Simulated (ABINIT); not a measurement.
Positron calculation of I (part 1 of 2)

I (Cmce, 4 atoms in the cell), computed with Kohn-Sham DFT of a periodic cell, LDA, JTH PAW LDA v2.0, no spin polarisation (ABINIT 10.8.3).

The structure derives from an entry of the Crystallography Open Database.

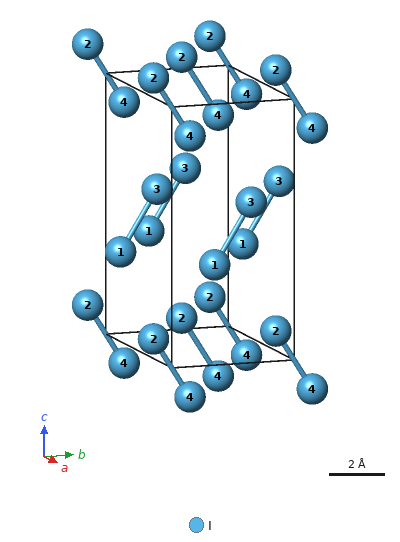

The structure (ball-and-stick view of the cell 2 times as large as that of the calculation, set on its symmetry axes, seen slightly off an axis; atoms are numbered from 1 in the order of the input). An atom can appear more than once, as a periodic image.

### Input file
```
ndtset 2

pp_dirpath "./"
pseudos "I.LDA_PW-JTH.xml"

acell 3*1.0 Angstrom
rprim
     3.6350350000    -2.3950200000     0.0000000000
     3.6350350000     2.3950200000     0.0000000000
     0.0000000000     0.0000000000     9.7934400000
ntypat 1
znucl 53
natom 4
typat 1 1 1 1
chkprim 0
chksymtnons 0
tolsym 1.0e-6
xred
   0.6493000000   0.3507000000   0.3844000000
   0.1493000000   0.8507000000   0.1156000000
   0.3507000000   0.6493000000   0.6156000000
   0.8507000000   0.1493000000   0.8844000000

ecut 11.0
pawecutdg 22.0

ixc 7

nstep 80

iomode 3
prteig 0
prtebands 0
prtwf 0

kptopt1 1
ngkpt1 5 5 2
nshiftk1 1
shiftk1 0.0 0.0 0.0
nband1 18
occopt1 3
tsmear1 0.05 eV
tolvrs1 1.0e-10
prtden1 1

positron2 1
ixcpositron2 3
getden2 1
kptopt2 0
nkpt2 1
kpt2 0.0 0.0 0.0
nband2 1
occopt2 2
occ2 1.0
posocc2 1.0
toldfe2 1.0e-7
nline2 10
nnsclo2 2
optforces2 0
optstress2 0
prtden2 0
```

Run on 1 thread of Arm Neoverse V2, 24 GiB of memory available, shared host.

Launch command:
```bash
abinit run.abi > log 2>&1
```

### What the program printed
```
.Version 10.8.3 of ABINIT
 DATASET    1 : space group Cm c a (# 64); Bravais oC (1-face-center ortho.)
================================================================================
 Values of the parameters that define the memory need for DATASET  1.
     intxc =       0    ionmov =       0      iscf =      17    lmnmax =       8
     lnmax =       4     mgfft =      60  mpssoang =       2    mqgrid =    3908
     natom =       4  nloc_mem =       2    nspden =       1   nspinor =       1
    nsppol =       1      nsym =       8    n1xccc =       1    ntypat =       1
    occopt =       3   xclevel =       1
       mpw =        2028          nfft =       43740          nkpt =          18
 PAW method is used; the additional fine FFT grid is defined by:
   mgfftf=        80    nfftf =    103680
================================================================================
================================================================================

 DATASET    2 : space group Cm c a (# 64); Bravais oC (1-face-center ortho.)
================================================================================
 Values of the parameters that define the memory need for DATASET  2.
     intxc =       0    ionmov =       0      iscf =      17    lmnmax =       8
     lnmax =       4     mgfft =      60  mpssoang =       2    mqgrid =    3908
     natom =       4  nloc_mem =       2    nspden =       1   nspinor =       1
    nsppol =       1      nsym =       8    n1xccc =       1    ntypat =       1
    occopt =       2   xclevel =       1
       mpw =        1002          nfft =       43740          nkpt =           1
 PAW method is used; the additional fine FFT grid is defined by:
   mgfftf=        80    nfftf =    103680
================================================================================
================================================================================

--------------------------------------------------------------------------------
------------- Echo of variables that govern the present computation ------------
--------------------------------------------------------------------------------
 -outvars: echo values of preprocessed input variables --------
            acell      1.8897261259E+00  1.8897261259E+00  1.8897261259E+00 Bohr
              amu      1.26904470E+02
          chkprim           0
      chksymtnons           0
             ecut      1.10000000E+01 Hartree
           getden1          0
           getden2          1
              ixc           7
      ixcpositron1          1
      ixcpositron2          3
           jdtset        1    2
           kptopt1          1
           kptopt2          0
         kptrlatt        5    0    0      0    5    0      0    0    2
          kptrlen1     3.70138389E+01
          kptrlen2     3.00000000E+01
            natom           4
            nband1         18
            nband2          1
           ndtset           2
            ngfft          27      27      60
          ngfftdg          36      36      80
             nkpt1         18
             nkpt2          1
            nline1          4
            nline2         10
           nnsclo1          0
           nnsclo2          2
            nstep          80
             nsym           8
           ntypat           1
           occopt1          3
           occopt2          2
        optforces1          2
        optforces2          0
        optstress1          1
        optstress2          0
        pawecutdg      2.20000000E+01 Hartree
         positron1          0
         positron2          1
           prtden1          1
           prtden2          0
        prtebands           0
           prteig           0
            prtwf           0
            rprim      3.6350350000E+00 -2.3950200000E+00  0.0000000000E+00
                       3.6350350000E+00  2.3950200000E+00  0.0000000000E+00
                       0.0000000000E+00  0.0000000000E+00  9.7934400000E+00
           shiftk1     0.00000000E+00  0.00000000E+00  0.00000000E+00
           shiftk2     5.00000000E-01  5.00000000E-01  5.00000000E-01
          spgroup          64
           toldfe1     0.00000000E+00 Hartree
           toldfe2     1.00000000E-07 Hartree
           tolsym      1.00000000E-06
           tolvrs1     1.00000000E-10
           tolvrs2     0.00000000E+00
           tsmear1     1.83746611E-03 Hartree
           tsmear2     1.00000000E-02 Hartree
            typat      1  1  1  1
           useylm           1
           xangst      3.6350350000E+00 -7.1515297200E-01  3.7645983360E+00
                       3.6350350000E+00  1.6798670280E+00  1.1321216640E+00
                       3.6350350000E+00  7.1515297200E-01  6.0288416640E+00
                       3.6350350000E+00 -1.6798670280E+00  8.6613183360E+00
            xcart      6.8692206081E+00 -1.3514432552E+00  7.1140598291E+00
                       6.8692206081E+00  3.1744886109E+00  2.1393998862E+00
                       6.8692206081E+00  1.3514432552E+00  1.1392859601E+01
                       6.8692206081E+00 -3.1744886109E+00  1.6367519544E+01
             xred      6.4930000000E-01  3.5070000000E-01  3.8440000000E-01
                       1.4930000000E-01  8.5070000000E-01  1.1560000000E-01
                       3.5070000000E-01  6.4930000000E-01  6.1560000000E-01
                       8.5070000000E-01  1.4930000000E-01  8.8440000000E-01
            znucl       53.00000

================================================================================

 chkinp: Checking input parameters for consistency, jdtset=   1.

 chkinp: Checking input parameters for consistency, jdtset=   2.

================================================================================
== DATASET  1 ==================================================================

--- !DatasetInfo
iteration_state: {dtset: 1, }
dimensions: {natom: 4, nkpt: 18, mband: 18, nsppol: 1, nspinor: 1, nspden: 1, mpw: 2028, }
cutoff_energies: {ecut:  11.0, pawecutdg:  22.0, }
electrons: {nelect:   2.80000000E+01, charge:   0.00000000E+00, occopt:   3.00000000E+00, tsmear:   1.83746611E-03, }
meta: {optdriver: 0, ionmov: 0, optcell: 0, iscf: 17, paral_kgb: 0, }
...

 Exchange-correlation functional for the present dataset will be:
  LDA: Perdew-Wang 92 LSD fit to Ceperley-Alder data - ixc=7
  J.P.Perdew and Y.Wang, PRB 45, 13244 (1992)

 Real(R)+Recip(G) space primitive vectors, cartesian coordinates (Bohr,Bohr^-1):
 R(1)=  6.8692206 -4.5259319  0.0000000  G(1)=  0.0727885 -0.1104745  0.0000000
 R(2)=  6.8692206  4.5259319  0.0000000  G(2)=  0.0727885  0.1104745  0.0000000
 R(3)=  0.0000000  0.0000000 18.5069194  G(3)=  0.0000000  0.0000000  0.0540338
 Unit cell volume ucvol=  1.1507463E+03 bohr^3
 Angles (23,13,12)=  9.00000000E+01  9.00000000E+01  6.67594760E+01 degrees

 Coarse grid specifications (used for wave-functions):

 getcut: wavevector=  0.0000  0.0000  0.0000  ngfft=  27  27  60
         ecut(hartree)=     11.000   => boxcut(ratio)=   2.11709

 Fine grid specifications (used for densities):

 getcut: wavevector=  0.0000  0.0000  0.0000  ngfft=  36  36  80
         ecut(hartree)=     22.000   => boxcut(ratio)=   2.04729

--- Pseudopotential description ------------------------------------------------
- pspini: atom type   1  psp file is ./I.LDA_PW-JTH.xml
 Pseudopotential format is: paw10
 basis_size (lnmax)=  4 (lmn_size=  8), orbitals=   0   0   1   1
 Spheres core radius: rc_sph= 2.30022271
 Shapefunction is SIN type: shapef(r)=[sin(pi*r/rshp)/(pi*r/rshp)]**2
 Radius for shape functions =  2.10879093
 Compensation charge density is not taken into account in XC energy/potential

   9.18267334E+03                                ecore*ucvol(ha*bohr**3)
--------------------------------------------------------------------------------

================================================================================

--- !BeginCycle
iteration_state: {dtset: 1, }
solver: {iscf: 17, nstep: 80, nline: 4, wfoptalg: 10, }
tolerances: {tolvrs: 1.00E-10, }
...

     iter   Etot(hartree)      deltaE(h)  residm     nres2
 ETOT  1  -47.027302637036    -4.703E+01 4.838E-02 1.127E+00
 ETOT  2  -47.112344936622    -8.504E-02 1.741E-03 1.317E-01
 ETOT  3  -47.110832114252     1.513E-03 1.923E-03 6.887E-03
 ETOT  4  -47.110767081483     6.503E-05 8.881E-05 6.798E-04
 ETOT  5  -47.110763465118     3.616E-06 1.496E-04 6.638E-05
 ETOT  6  -47.110763155758     3.094E-07 7.177E-06 7.420E-06
 ETOT  7  -47.110763180292    -2.453E-08 3.179E-06 2.426E-07
 ETOT  8  -47.110763183809    -3.517E-09 7.555E-07 2.847E-08
 ETOT  9  -47.110763183867    -5.844E-11 2.765E-07 1.535E-09
 ETOT 10  -47.110763183879    -1.202E-11 8.000E-08 1.263E-10
 ETOT 11  -47.110763183879    -1.421E-14 2.947E-08 7.259E-12

 At SCF step   11       nres2   =  7.26E-12 < tolvrs=  1.00E-10 =>converged.

 Cartesian components of stress tensor (hartree/bohr^3)
  sigma(1 1)=  2.69903086E-05  sigma(3 2)=  0.00000000E+00
  sigma(2 2)=  4.37033538E-05  sigma(3 1)=  0.00000000E+00
  sigma(3 3)=  2.12048586E-06  sigma(2 1)=  0.00000000E+00

--- !ResultsGS
iteration_state: {dtset: 1, }
comment   : Summary of ground state results
lattice_vectors:
- [  6.8692206,  -4.5259319,   0.0000000, ]
- [  6.8692206,   4.5259319,   0.0000000, ]
- [  0.0000000,   0.0000000,  18.5069194, ]
lattice_lengths: [   8.22619,    8.22619,   18.50692, ]
lattice_angles: [ 90.000,  90.000,  66.759, ] # degrees, (23, 13, 12)
lattice_volume:   1.1507463E+03
convergence: {deltae: -1.421E-14, res2:  7.259E-12, residm:  2.947E-08, diffor: null, }
etotal    :  -4.71107632E+01
entropy   :   0.00000000E+00
fermie    :  -1.65346172E-01
cartesian_stress_tensor: # hartree/bohr^3
- [  2.69903086E-05,   0.00000000E+00,   0.00000000E+00, ]
- [  0.00000000E+00,   4.37033538E-05,   0.00000000E+00, ]
- [  0.00000000E+00,   0.00000000E+00,   2.12048586E-06, ]
pressure_GPa:  -7.1409E-01
xred      :
- [  6.4930E-01,   3.5070E-01,   3.8440E-01,  I]
- [  1.4930E-01,   8.5070E-01,   1.1560E-01,  I]
- [  3.5070E-01,   6.4930E-01,   6.1560E-01,  I]
- [  8.5070E-01,   1.4930E-01,   8.8440E-01,  I]
cartesian_forces: # hartree/bohr
- [  3.85819282E-20,  -7.54520829E-03,  -1.54789385E-02, ]
- [  3.85819282E-20,  -7.54520829E-03,   1.54789385E-02, ]
- [  2.13953778E-19,   7.54520829E-03,   1.54789385E-02, ]
- [ -2.91117634E-19,   7.54520829E-03,  -1.54789385E-02, ]
force_length_stats: {min:   1.72199798E-02, max:   1.72199798E-02, mean:   1.72199798E-02, }
...

 Integrated electronic density in atomic spheres:
 ------------------------------------------------
 Atom  Sphere_radius  Integrated_density
    1        2.30022          3.93362061
    2        2.30022          3.93362061
    3        2.30022          3.93362061
    4        2.30022          3.93362061

================================================================================

 ----iterations are completed or convergence reached----

 Mean square residual over all n,k,spin=   24.773E-11; max=  29.469E-09
 reduced coordinates (array xred) for    4 atoms
       0.649300000000      0.350700000000      0.384400000000
       0.149300000000      0.850700000000      0.115600000000
       0.350700000000      0.649300000000      0.615600000000
       0.850700000000      0.149300000000      0.884400000000
 rms dE/dt=  1.6773E-01; max dE/dt=  2.8647E-01; dE/dt below (all hartree)
    1      -0.034149098615      0.034149098615      0.286467467364
    2      -0.034149098615      0.034149098615     -0.286467467364
    3       0.034149098615     -0.034149098615     -0.286467467364
    4       0.034149098615     -0.034149098615      0.286467467364

 cartesian coordinates (angstrom) at end:
    1      3.63503500000000    -0.71515297200000     3.76459833600000
    2      3.63503500000000     1.67986702800000     1.13212166400000
    3      3.63503500000000     0.71515297200000     6.02884166400000
    4      3.63503500000000    -1.67986702800000     8.66131833600000

 cartesian forces (hartree/bohr) at end:
    1      0.00000000000000    -0.00754520828530    -0.01547893848245
    2      0.00000000000000    -0.00754520828530     0.01547893848245
    3      0.00000000000000     0.00754520828530     0.01547893848245
    4     -0.00000000000000     0.00754520828530    -0.01547893848245
 frms,max,avg= 9.9419600E-03 1.5478938E-02   0.000E+00  0.000E+00  0.000E+00 h/b
```
